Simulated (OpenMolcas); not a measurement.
**Multiconfigurational calculation, with input and output: Cr⁴⁺**

System: Cr⁴⁺, among 5 point charges of −1 e at 2.18 Å, trigonal bipyramid (D3h), axial distortion 0.93, whose field is part of the energies.
Method: state-averaged SS-CASPT2, IPEA shift 0.25, imaginary shift 0.1 hartree, closed shells 3s 3p correlated, active space 2 electrons in the shell 3d, basis ANO-RCC-VTZP, DKH2 scalar Hamiltonian, spin-orbit coupling by RASSI with atomic mean-field integrals (OpenMolcas).

Input:
```
&GATEWAY
Coord
1

Cr 0.0 0.0 0.0
Basis=ANO-RCC-VTZP
Group=NoSym
NoMove
AngMom=0.0 0.0 0.0
AMFI
XField
5 Angstrom 0
2.180000 0.000000 0.000000 -1.000000
-1.090000 1.887935 0.000000 -1.000000
-1.090000 -1.887935 0.000000 -1.000000
0.000000 0.000000 2.027400 -1.000000
0.000000 0.000000 -2.027400 -1.000000
&SEWARD
&RASSCF
FileOrb=start.orb
Symmetry=1
Spin=3
nActEl=2 0 0
Inactive=9
Ras2=5
CIRoot=10 10 1
SDav=10
CIMx=300
Iter=120 100
PrWF=0.3
OrbListing=Nothing
MaxOrb=0
>>> COPY $Project.JobIph JOB001
&RASSCF
FileOrb=start.orb
Symmetry=1
Spin=1
nActEl=2 0 0
Inactive=9
Ras2=5
CIRoot=15 15 1
SDav=15
CIMx=300
Iter=120 100
PrWF=0.3
OrbListing=Nothing
MaxOrb=0
>>> COPY $Project.JobIph JOB002
&RASSI
NrOfJobIphs=2 10 15
1 2 3 4 5 6 7 8 9 10
1 2 3 4 5 6 7 8 9 10 11 12 13 14 15
IphNames
JOB001
JOB002
EJob
SpinOrbit
DIPRint=1.0
SOCoupling=1000.0
Subsets=2
Property=9
'ANGMOM' 1 'ANGMOM' 2 'ANGMOM' 3 'MLTPL  1' 1 'MLTPL  1' 2 'MLTPL  1' 3
'AMFI' 1 'AMFI' 2 'AMFI' 3
SOProperty=3
'ANGMOM' 1 'ANGMOM' 2 'ANGMOM' 3
>>> COPY JOB001 $Project.JobIph
&CASPT2
Multistate=10 1 2 3 4 5 6 7 8 9 10
NoMult
Frozen=5
IPEA=0.25
Imaginary=0.1
MaxIter=60
WThr=0.0 0.3 0.05
PrWF=0.5
NoMix
>>> COPY JOB002 $Project.JobIph
&CASPT2
Multistate=15 1 2 3 4 5 6 7 8 9 10 11 12 13 14 15
NoMult
Frozen=5
IPEA=0.25
Imaginary=0.1
MaxIter=60
WThr=0.0 0.3 0.05
PrWF=0.5
NoMix
```

The file start.orb holds starting orbitals from an earlier step. A driver script formed the levels outside the program, from RASSI's spin-orbit matrix and the CASPT2 energies (for multi-state variants, the effective Hamiltonian), averaged over the components of each term or state. The log and the time are those of the CASPT2 step.

Output (extracts):
```
--- CASPT2 ---
Orbital specifications:
      -----------------------

      Symmetry species                           1
                                                 a
      Frozen orbitals                            5
      Inactive orbitals                          4
      Active orbitals                            5
      Secondary orbitals                        45
      Deleted orbitals                           0
      Number of basis functions                 59
Type of calculation                        SS-CASPT2
      Fock operator                              state-specific
      IPEA shift                                 0.25
      Real shift                                 0.00
      Imaginary shift                            0.10
      The input orbitals will be transformed to quasi-canonical
Reference energy:       -1051.0101975892
      E2 (Non-variational):      -0.3024309026
      Shift correction:          -0.0000642777
      E2 (Variational):          -0.3024951803
      Total energy:           -1051.3126927695
      Residual norm:              0.0000002264
      Reference weight:           0.96100
      Contributions to the CASPT2 correlation energy
      Active & Virtual Only:         -0.0057009095
      One Inactive Excited:          -0.1112936253
      Two Inactive Excited:          -0.1854363678
Reference energy:       -1051.0101897982
      E2 (Non-variational):      -0.3024327325
      Shift correction:          -0.0000642684
      E2 (Variational):          -0.3024970009
      Total energy:           -1051.3126867991
      Residual norm:              0.0000002265
      Reference weight:           0.96100
      Contributions to the CASPT2 correlation energy
      Active & Virtual Only:         -0.0057006152
      One Inactive Excited:          -0.1112957757
      Two Inactive Excited:          -0.1854363416
::    CASPT2 Root  1     Total energy:  -1051.31269277
::    CASPT2 Root  2     Total energy:  -1051.31268680
::    CASPT2 Root  3     Total energy:  -1051.30903129
::    CASPT2 Root  4     Total energy:  -1051.30845803
::    CASPT2 Root  5     Total energy:  -1051.30845804
::    CASPT2 Root  6     Total energy:  -1051.30102233
::    CASPT2 Root  7     Total energy:  -1051.30099649
::    CASPT2 Root  8     Total energy:  -1051.24128293
::    CASPT2 Root  9     Total energy:  -1051.23107991
::    CASPT2 Root 10     Total energy:  -1051.23107987
--- CASPT2 ---
Orbital specifications:
      -----------------------

      Symmetry species                           1
                                                 a
      Frozen orbitals                            5
      Inactive orbitals                          4
      Active orbitals                            5
      Secondary orbitals                        45
      Deleted orbitals                           0
      Number of basis functions                 59
Type of calculation                        SS-CASPT2
      Fock operator                              state-specific
      IPEA shift                                 0.25
      Real shift                                 0.00
      Imaginary shift                            0.10
      The input orbitals will be transformed to quasi-canonical
Reference energy:       -1050.9366293530
      E2 (Non-variational):      -0.3159716209
      Shift correction:          -0.0000728667
      E2 (Variational):          -0.3160444876
      Total energy:           -1051.2526738406
      Residual norm:              0.0000001793
      Reference weight:           0.95799
      Contributions to the CASPT2 correlation energy
      Active & Virtual Only:         -0.0137046858
      One Inactive Excited:          -0.1091757406
      Two Inactive Excited:          -0.1930911945
Reference energy:       -1050.9366293526
      E2 (Non-variational):      -0.3159716177
      Shift correction:          -0.0000728668
      E2 (Variational):          -0.3160444845
      Total energy:           -1051.2526738372
      Residual norm:              0.0000001792
      Reference weight:           0.95799
      Contributions to the CASPT2 correlation energy
      Active & Virtual Only:         -0.0137046863
      One Inactive Excited:          -0.1091757384
      Two Inactive Excited:          -0.1930911930
::    CASPT2 Root  1     Total energy:  -1051.25267384
::    CASPT2 Root  2     Total energy:  -1051.25267384
::    CASPT2 Root  3     Total energy:  -1051.25150747
::    CASPT2 Root  4     Total energy:  -1051.24854549
::    CASPT2 Root  5     Total energy:  -1051.24832564
::    CASPT2 Root  6     Total energy:  -1051.21308046
::    CASPT2 Root  7     Total energy:  -1051.21304727
::    CASPT2 Root  8     Total energy:  -1051.21269152
::    CASPT2 Root  9     Total energy:  -1051.21268499
::    CASPT2 Root 10     Total energy:  -1051.20693768
::    CASPT2 Root 11     Total energy:  -1051.20710364
::    CASPT2 Root 12     Total energy:  -1051.19833424
::    CASPT2 Root 13     Total energy:  -1051.19833425
::    CASPT2 Root 14     Total energy:  -1051.19617792
::    CASPT2 Root 15     Total energy:  -1051.07126164
```

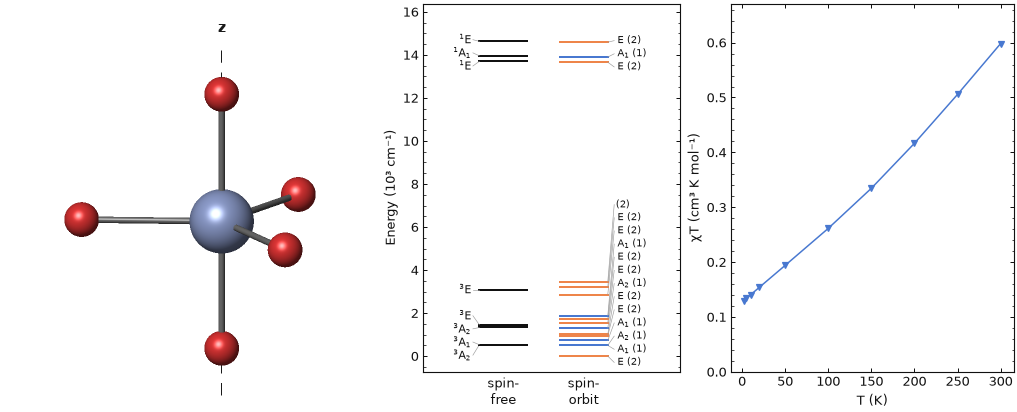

*Cr⁴⁺ (3d²) among 5 point charges of −1 e at 2.18 Å, arranged as: trigonal bipyramid (D3h), axial distortion 0.93, with its levels and susceptibility. Labels give the representation in O, Td, D4 or D3 as the site allows (double group for half-integer spin) where it could be assigned and, in brackets, the degeneracy; spin-free states, where drawn, share the zero of the spin-orbit levels. Powder susceptibility by Van Vleck's formula.*

The ground level is E, doubly degenerate, 100 % from states of spin multiplicity 3. Its principal g values are 0.00, 0.00 and 2.02, easy-axis. The next level lies at 499 cm⁻¹ (A₁). The lowest spin-free state is ³A₂, from the free-ion F term; of the same spin there follow at 1 cm⁻¹ (³A₁), 804 cm⁻¹ (³A₂) and 929 cm⁻¹ (³E) above it. χT is 0.130 cm³ K mol⁻¹ at 2 K and 0.598 at 300 K, an effective moment of 2.19 μB.

Summary:

- outcome: converged
- energy of the lowest spin-free term: −1051.31269 hartree
- energy of the lowest spin-orbit level: −1051.31510 hartree
- CASPT2 correlation energy: −0.3025 hartree
- largest spread among components of a term: 48.3 cm⁻¹
- lowest reference weight: 0.953
- hardware: 1 CPU thread, shared host
- wall time: 14 s

Notes:

To bear in mind: point charges lack covalency, field too small at true ligand charges.
